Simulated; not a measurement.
# Which magnetic order has the lowest energy in CrO₂?

CrO₂, tetragonal, space group P4₂/mnm (No. 136), a = 4.421 Å and c = 2.917 Å. Several collinear patterns were run to self-consistency, and a Heisenberg model was made from the exchange couplings of one of them. Level: PBEsol+U, with U = 3.5 eV on Cr d.

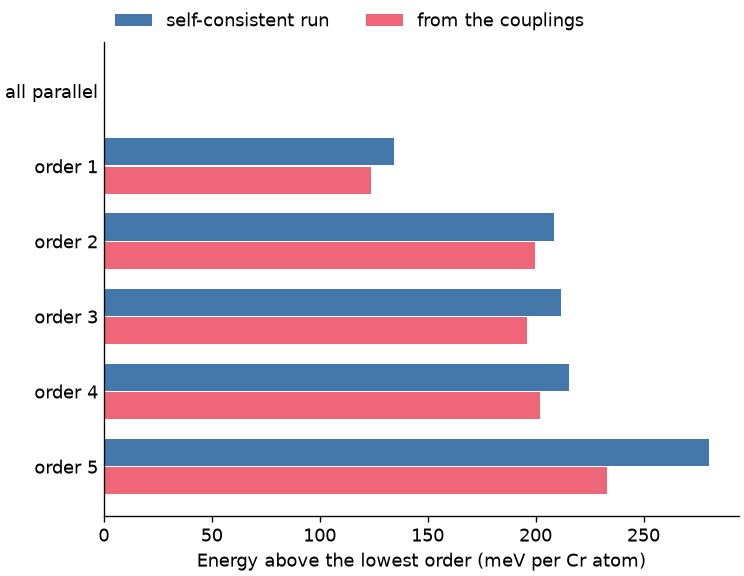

The table tells how many Cr neighbours at a given distance are antiparallel, for the strongest couplings that tell these orders apart (J in meV). Turning one neighbour from parallel to antiparallel adds 2J to the energy per atom. Other couplings, not listed, change the energies by up to 9.86 meV.

| order | of 2 at 2.92 Å (J = 18.0) | of 8 at 3.45 Å (J = 14.7) | of 8 at 5.30 Å (J = 0.86) | self-consistent (meV) | from couplings (meV) |
| --- | --- | --- | --- | --- | --- |
| all parallel | 0 | 0 | 0 | 0.00 | 0.00 |
| order 1 | 0 | 4 | 4 | 134.5 | 123.7 |
| order 2 | 2 | 4 | 0 | 208.6 | 199.8 |
| order 3 | 2 | 4 | 4 | 212.0 | 196.2 |
| order 4 | 2 | 4 | 8 | 215.6 | 202.0 |
| order 5 | 0 | 8 | 0 | 280.2 | 233.1 |

Of the six collinear orders, the one with all moments parallel is lowest. Order 5 costs the most, 280.2 meV. Other patterns weren't tried. The couplings, taken from small rotations in the lowest state, give these energies only roughly: they are off by up to 47.1 meV. The measured Curie temperature is about 393 K (arXiv:cond-mat/0701671).

Unless a measurement is named, the values are calculated.

Wall times of the underlying runs (PBEsol+U, spin-polarised, CrO2, cutoff 420 eV), all on 4 threads of Arm Neoverse V1, shared host:

| run | atoms | k-mesh | runs | wall time |
| --- | --- | --- | --- | --- |
| SCF | 6 | 8×8×10 | 2 | 11 to 13 s each |
| SCF | 12 | 8×8×5 | 1 | 17 s |
| SCF | 12 | 8×4×10 | 1 | 30 s |
| SCF | 12 | 7×7×14 | 1 | 27 s |
| SCF | 12 | 7×6×10 | 1 | 30 s |
| SCF, exchange couplings and bands, from a saved state | 6 | 8×8×10 | 1 | 31 min |

Each time is that of one step. Some steps read the files of earlier runs, which need not all be listed here.
